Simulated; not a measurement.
**CH3BrSZn: a spread of methods and bases**

How do the results and run time of CH3BrSZn respond when the settings are drawn wide?

Method: the settings change from run to run; program: unnamed code, Gaussian basis.

## 1. The geometry

The structure was relaxed beforehand with PBE0-D4 in a triple-zeta def2 set.

7 atoms, charge 0, spin multiplicity 1.

Atoms are counted from 1 here; the program's logs count them from 0.

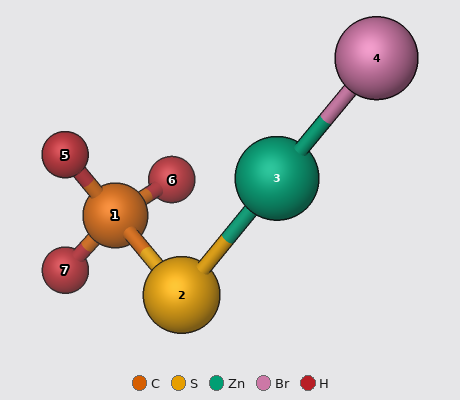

The geometry (carbon orange, sulfur amber, zinc teal, bromine pink, hydrogen red); atoms are numbered from 1 in the order of the file.

Coordinates:

```tsv
atom	x (Å)	y (Å)	z (Å)
C1	-0.9992	-0.3114	0.6246
S2	0.5659	-1.1881	0.2907
Zn3	1.6422	0.2484	-0.9021
Br4	2.7713	1.7301	-2.1414
H5	-0.8367	0.6036	1.1918
H6	-1.5433	-0.0916	-0.2925
H7	-1.6002	-0.9911	1.2289
```

## 2. PBEsol/6-31G

Options: relativity set to scalar, high accuracy.

File in.yaml:

```yaml
crystal:
  periodic: [false, false, false]
  atoms:
    - {symbol: C, position_ang: [-0.999185, -0.311353, 0.624576]}
    - {symbol: S, position_ang: [0.565901, -1.188078, 0.290712]}
    - {symbol: Zn, position_ang: [1.642154, 0.248394, -0.902091]}
    - {symbol: Br, position_ang: [2.771337, 1.730055, -2.141382]}
    - {symbol: H, position_ang: [-0.836741, 0.603648, 1.191766]}
    - {symbol: H, position_ang: [-1.543322, -0.091564, -0.292458]}
    - {symbol: H, position_ang: [-1.600153, -0.991102, 1.228877]}
basis:
  gaussian: {orbitals: 6-31G}
hamiltonian: {xc: {name: PBEsol}, pseudopotentials: {relativity: scalar}}
accuracy: high
output: {forces: true}
```

Started as:

```bash
dft run in.yaml --threads 4 --pin off --events-out ev --progress --plain --max-ram 10444MiB
```

Output:

```text
Functional definition: PBEsol
  name "PBEsol"
  cite "Perdew et al., Phys. Rev. Lett. 100, 136406 (2008) doi:10.1103/PhysRevLett.100.136406"
  cite "Perdew, Burke & Ernzerhof, Phys. Rev. Lett. 77, 3865 (1996) doi:10.1103/PhysRevLett.77.3865"
  parent pbesol
  exchange = pbesol_x
  correlation = pbesol_c
1667 factors; integrals over basis functions are off by at most 1.4e-8 eV
mean field evaluation 1: about -131301.1559 eV, gradient 6.3e1 eV
mean field evaluation 2: about -131280.3665 eV, gradient 1.2e2 eV
mean field evaluation 4: about -131308.0898 eV, gradient 1.1e1 eV
mean field evaluation 8: about -131308.4734 eV, gradient 1.2e-1 eV
mean field evaluation 16: about -131308.4734 eV, gradient 8.3e-6 eV
mean field -131308.47341394 eV, -4825.4973938824 hartree, gradient 5.3e-8 eV, S^2 0.000000; 0 other end points of the search recorded, 0 dependent functions left out
the calculation of the forces begins
reference -131308.47341730 eV, -4825.4973940058 hartree; 45, 45 occupied and 41, 41 virtual orbitals, 1667 factors
Total energy: -131308.47341730 eV, -4825.4973940058 hartree
Relativity: scalar
Atom 0 at    -0.999185    -0.311353     0.624576 Å, force    -0.661114     0.362171     0.144642 eV/Å
Atom 1 at     0.565901    -1.188078     0.290712 Å, force     1.191861    -0.603507    -0.285425 eV/Å
Atom 2 at     1.642154     0.248394    -0.902091 Å, force     0.031468     0.032942    -0.029994 eV/Å
Atom 3 at     2.771337     1.730055    -2.141382 Å, force    -0.029402    -0.063416     0.043841 eV/Å
Atom 4 at    -0.836741     0.603648     1.191766 Å, force     0.000060     0.375429     0.234034 eV/Å
Atom 5 at    -1.543322    -0.091564    -0.292458 Å, force    -0.269126     0.109558    -0.333101 eV/Å
Atom 6 at    -1.600153    -0.991102     1.228877 Å, force    -0.263747    -0.213177     0.226003 eV/Å
Dipole moment:    -0.429040     0.044495     0.183924 e Å
```

Run time: 2.4 s. Hardware: 4 threads of INTEL XEON PLATINUM 8581C at 2.10GHz, shared host; peak memory 0.47 GiB.

Largest force 1.366 eV/Å, dipole 2.25 D.

## 3. wB97M-V/cc-pVDZ

This run has high accuracy.

in.yaml: that of step 2 with these lines changed.

```diff
@@ -11,5 +11,4 @@
 basis:
-  gaussian: {orbitals: 6-31G}
-hamiltonian: {xc: {name: PBEsol}, pseudopotentials: {relativity: scalar}}
+  gaussian: {orbitals: cc-pVDZ}
+hamiltonian: {xc: {name: wB97M-V}}
 accuracy: high
-output: {forces: true}
```

The command is unchanged.

Output:

```text
Functional definition: wB97M-V
  name "wB97M-V"
  cite "Mardirossian & Head-Gordon, J. Chem. Phys. 144, 214110 (2016) doi:10.1063/1.4952647"
  cite "Becke, J. Chem. Phys. 107, 8554 (1997) doi:10.1063/1.475007"
  cite "Vydrov & Van Voorhis, J. Chem. Phys. 133, 244103 (2010) doi:10.1063/1.3521275"
  # Of w^i u^j: cxij and so on, Table III.
  parameter omega = 0.3/bohr
  parameter cx = 0.15
  parameter cx01 = 1.007
  parameter cx10 = 0.259
  parameter css00 = 0.443
  parameter css04 = -1.437
  parameter css10 = -4.535
  parameter css20 = -3.390
  parameter css43 = 4.278
  parameter cos00 = 1.000
  parameter cos10 = 1.358
  parameter cos20 = 2.924
  parameter cos21 = -8.812
  parameter cos60 = -1.390
  parameter cos61 = 9.142
  parameter b = 6.0
  parameter c = 0.01
  gx(w, u) = 1 - cx + cx01*u + cx10*w
  gss(w, u) = css00 + css04*u^4 + css10*w + css20*w^2 + css43*w^4*u^3
  gos(w, u) = cos00 + cos10*w + (cos20 + cos21*u)*w^2 + (cos60 + cos61*u)*w^6
  exchange = spin_sum(e_x_unif_sr(omega)*gx(b97_w, b97_u_x)) + cx*exact_x_sr(omega) + exact_x_lr(omega)
  correlation = spin_sum(e_c_pw_mod_same_spin*gss(b97_w, b97_u_same))
      + integral(e_c_pw_mod_opposite_spin*gos(b97_w_opposite, b97_u_opposite)) + vv10(b, c)
2584 factors; integrals over basis functions are off by at most 4.8e-9 eV
405 factors; integrals over basis functions are off by at most 2.0e-9 eV
mean field evaluation 1: about -130379.9738 eV, gradient 3.7e1 eV
mean field evaluation 2: about -130379.9689 eV, gradient 5.1e1 eV
mean field evaluation 4: about -130382.4752 eV, gradient 1.2e0 eV
mean field evaluation 8: about -130382.6150 eV, gradient 1.2e-1 eV
mean field evaluation 16: about -130382.6151 eV, gradient 3.4e-4 eV
mean field -130382.61506789 eV, -4791.4727272343 hartree, gradient 1.5e-8 eV, S^2 0.000000; 0 other end points of the search recorded, 0 dependent functions left out
reference -130382.61507318 eV, -4791.4727274288 hartree; 45, 45 occupied and 72, 72 virtual orbitals, 2584 factors
Total energy: -130382.61507318 eV, -4791.4727274288 hartree
```

Run time: 20 s. Hardware: 4 threads of INTEL XEON PLATINUM 8581C at 2.10GHz, shared host; peak memory 1.1 GiB.

## 4. B3LYP5/pcseg-2

Set apart from the defaults: a point charge of -1.00 e beside it.

in.yaml: that of step 3 with these lines changed.

```diff
@@ -11,4 +11,4 @@
 basis:
-  gaussian: {orbitals: cc-pVDZ}
-hamiltonian: {xc: {name: wB97M-V}}
-accuracy: high
+  gaussian: {orbitals: pcseg-2, point_charges: [{charge: -1.00, position_ang: [7.768, 0.239, 0.523]}]}
+hamiltonian: {xc: {name: B3LYP5}}
+output: {forces: true}
```

The command is unchanged.

Output:

```text
Functional definition: B3LYP5
  name "B3LYP5"
  cite "Stephens, Devlin, Chabalowski & Frisch, J. Phys. Chem. 98, 11623 (1994) doi:10.1021/j100096a001"
  cite "Becke, Phys. Rev. A 38, 3098 (1988) doi:10.1103/PhysRevA.38.3098"
  cite "Lee, Yang & Parr, Phys. Rev. B 37, 785 (1988) doi:10.1103/PhysRevB.37.785"
  cite "Vosko, Wilk & Nusair, Can. J. Phys. 58, 1200 (1980) doi:10.1139/p80-159"
  parameter a0 = 0.2
  parameter ax = 0.72
  parameter ac = 0.81
  exchange = (1 - a0 - ax)*slater_x + ax*b88_x + a0*exact_x
  correlation = (1 - ac)*vwn5_c + ac*lyp_c
1460 factors; their error is unknown
mean field evaluation 1: about -130377.7505 eV, gradient 6.7e1 eV
mean field evaluation 2: about -130363.7870 eV, gradient 1.1e2 eV
mean field evaluation 4: about -130385.9542 eV, gradient 7.2e0 eV
mean field evaluation 8: about -130386.0394 eV, gradient 2.2e-1 eV
mean field evaluation 16: about -130386.5309 eV, gradient 3.8e-4 eV
mean field -130386.53092981 eV, -4791.6166325056 hartree, gradient 3.1e-5 eV, S^2 0.000000; 0 other end points of the search recorded, 0 dependent functions left out
the calculation of the forces begins
reference -130386.53119141 eV, -4791.6166421193 hartree; 45, 45 occupied and 160, 160 virtual orbitals, 1460 factors
Total energy: -130386.53119141 eV, -4791.6166421193 hartree
Atom 0 at    -0.999185    -0.311353     0.624576 Å, force    -0.294948     0.102808     0.078742 eV/Å
Atom 1 at     0.565901    -1.188078     0.290712 Å, force     0.111870    -0.338540     0.065142 eV/Å
Atom 2 at     1.642154     0.248394    -0.902091 Å, force     0.313884     0.093885    -0.049568 eV/Å
Atom 3 at     2.771337     1.730055    -2.141382 Å, force    -0.051604     0.099165    -0.109960 eV/Å
Atom 4 at    -0.836741     0.603648     1.191766 Å, force    -0.041456    -0.028227    -0.028844 eV/Å
Atom 5 at    -1.543322    -0.091564    -0.292458 Å, force    -0.015211     0.021163     0.059735 eV/Å
Atom 6 at    -1.600153    -0.991102     1.228877 Å, force    -0.003304     0.062917    -0.024661 eV/Å
Dipole moment:    -0.171534     0.029432     0.168767 e Å
```

Run time: 2.4 s. Hardware: 4 threads of INTEL XEON PLATINUM 8581C at 2.10GHz, shared host; peak memory 0.68 GiB.

Largest force 0.362 eV/Å, dipole 1.16 D.

## 5. RPBE/aug-cc-pVDZ

This run has atoms shaken by 0.15 Å, D3(BJ) dispersion.

File in.yaml:

```yaml
crystal:
  periodic: [false, false, false]
  atoms:
    - {symbol: C, position_ang: [-1.033409, -0.286365, 0.334859]}
    - {symbol: S, position_ang: [0.288952, -1.103192, 0.165375]}
    - {symbol: Zn, position_ang: [1.620799, 0.542655, -0.874355]}
    - {symbol: Br, position_ang: [2.752973, 1.529325, -2.545512]}
    - {symbol: H, position_ang: [-0.652413, 0.502735, 1.231077]}
    - {symbol: H, position_ang: [-1.619434, 0.095123, -0.482294]}
    - {symbol: H, position_ang: [-1.642869, -1.038603, 1.361302]}
basis:
  gaussian: {orbitals: aug-cc-pVDZ}
hamiltonian: {xc: {name: RPBE}, dispersion: d3bj}
```

The command is unchanged.

Output:

```text
Functional definition: RPBE
  name "RPBE"
  cite "Hammer, Hansen & Nørskov, Phys. Rev. B 59, 7413 (1999) doi:10.1103/PhysRevB.59.7413"
  cite "Perdew, Burke & Ernzerhof, Phys. Rev. Lett. 77, 3865 (1996) doi:10.1103/PhysRevLett.77.3865"
  parameter kappa = 0.804
  parameter beta = 0.06672455060314922
  exchange = rpbe_x(kappa = kappa, mu = beta*pi^2/3)
  correlation = pbe_c(beta = beta)
1810 factors; their error is unknown
mean field evaluation 1: about -130368.4331 eV, gradient 7.9e1 eV
mean field evaluation 2: about -130289.0784 eV, gradient 2.0e2 eV
mean field evaluation 4: about -130378.5618 eV, gradient 2.6e1 eV
mean field evaluation 8: about -130380.8040 eV, gradient 9.1e-2 eV
mean field evaluation 16: about -130380.7597 eV, gradient 1.4e-4 eV
mean field -130380.75973913 eV, -4791.4045451600 hartree, gradient 9.3e-6 eV, S^2 0.000000; 0 other end points of the search recorded, 0 dependent functions left out
reference -130380.75981404 eV, -4791.4045479129 hartree; 45, 45 occupied and 127, 127 virtual orbitals, 1810 factors
Total energy: -130382.03729055 eV, -4791.4514943088 hartree
```

Run time: 1.2 s. Hardware: 4 threads of INTEL XEON PLATINUM 8581C at 2.10GHz, shared host; peak memory 0.47 GiB.

## 6. revPBE/cc-pVDZ

Set apart from the defaults: coordinates scaled by 0.92, D3(BJ) with three-body dispersion.

File in.yaml:

```yaml
crystal:
  periodic: [false, false, false]
  atoms:
    - {symbol: C, position_ang: [-0.919250, -0.286445, 0.574610]}
    - {symbol: S, position_ang: [0.520629, -1.093032, 0.267455]}
    - {symbol: Zn, position_ang: [1.510782, 0.228523, -0.829924]}
    - {symbol: Br, position_ang: [2.549630, 1.591651, -1.970071]}
    - {symbol: H, position_ang: [-0.769802, 0.555356, 1.096425]}
    - {symbol: H, position_ang: [-1.419857, -0.084239, -0.269062]}
    - {symbol: H, position_ang: [-1.472141, -0.911814, 1.130566]}
basis:
  gaussian: {orbitals: cc-pVDZ}
hamiltonian: {xc: {name: revPBE}, dispersion: d3bjatm}
output: {forces: true}
```

Launched as before.

Output:

```text
Functional definition: revPBE
  name "revPBE"
  cite "Zhang & Yang, Phys. Rev. Lett. 80, 890 (1998) doi:10.1103/PhysRevLett.80.890"
  cite "Perdew, Burke & Ernzerhof, Phys. Rev. Lett. 77, 3865 (1996) doi:10.1103/PhysRevLett.77.3865"
  parameter kappa = 1.245
  parameter beta = 0.06672455060314922
  exchange = pbe_x(kappa = kappa, mu = beta*pi^2/3)
  correlation = pbe_c(beta = beta)
1457 factors; their error is unknown
mean field evaluation 1: about -130366.9108 eV, gradient 8.0e1 eV
mean field evaluation 2: about -130334.3476 eV, gradient 1.7e2 eV
mean field evaluation 4: about -130376.8081 eV, gradient 1.2e1 eV
mean field evaluation 8: about -130377.0705 eV, gradient 2.0e-1 eV
mean field evaluation 16: about -130377.0360 eV, gradient 9.7e-5 eV
mean field -130377.03598564 eV, -4791.2676997433 hartree, gradient 2.8e-5 eV, S^2 0.000000; 0 other end points of the search recorded, 0 dependent functions left out
the calculation of the forces begins
reference -130377.03604037 eV, -4791.2677017546 hartree; 45, 45 occupied and 72, 72 virtual orbitals, 1457 factors
Total energy: -130377.46241595 eV, -4791.2833707679 hartree
Atom 0 at    -0.919250    -0.286445     0.574610 Å, force     0.145567     0.078541    -0.106685 eV/Å
Atom 1 at     0.520629    -1.093032     0.267455 Å, force     2.463292    -4.794620     1.086408 eV/Å
Atom 2 at     1.510782     0.228523    -0.829924 Å, force     0.147972    -0.132029    -0.007946 eV/Å
Atom 3 at     2.549630     1.591651    -1.970071 Å, force     1.975904     2.609659    -2.176793 eV/Å
Atom 4 at    -0.769802     0.555356     1.096425 Å, force     0.473647     3.920985     2.435901 eV/Å
Atom 5 at    -1.419857    -0.084239    -0.269062 Å, force    -2.486728     1.006456    -3.784999 eV/Å
Atom 6 at    -1.472141    -0.911814     1.130566 Å, force    -2.719653    -2.688992     2.554114 eV/Å
Dipole moment:    -0.353800     0.063122     0.139206 e Å
```

Wall time 0.8 s (4 threads of INTEL XEON PLATINUM 8581C at 2.10GHz, shared host); peak memory 0.47 GiB.

Largest force 5.499 eV/Å, dipole 1.85 D.

(Part 1 of 2 ends here.)

Hardware used for the timed runs behind this: 4 threads of Intel Xeon Platinum 8581C. The machines were shared, and the program was a development build.
